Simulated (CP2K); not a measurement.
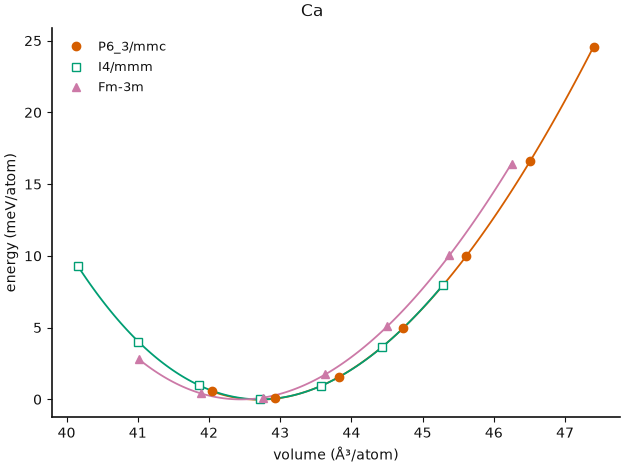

Plotted: energy against volume, with one curve for each structure, for Ca. Each energy curve has its own zero, so the curves don't rank the structures.

Method: DFT in Gaussian orbitals with a plane-wave density, no spin polarisation; energies at scaled volumes of the given cell, shape and fractions fixed, counted from the fit's minimum, third-order Birch-Murnaghan fit (CP2K 2026.2). Level: PBE.

occupations Fermi–Dirac; smearing width 0.05 eV; potentials GTH PBE with UZH TZVP basis; density cutoff 6123 eV.

Settings that differ: P6_3/mmc: k mesh 8×8×4; I4/mmm: k mesh 9×9×9; Fm-3m: k mesh 8×8×8.

Limits of the calculation: shape and atomic fractions are frozen while scaling, which makes layered, chain and framework solids too stiff.

Time and hardware: 3 timed runs behind this (PBE equation of state) needed 64 to 76 s of wall time each, on one thread of various Arm Neoverse and Intel Xeon processors. The hosts were shared with other jobs, which can slow a run.
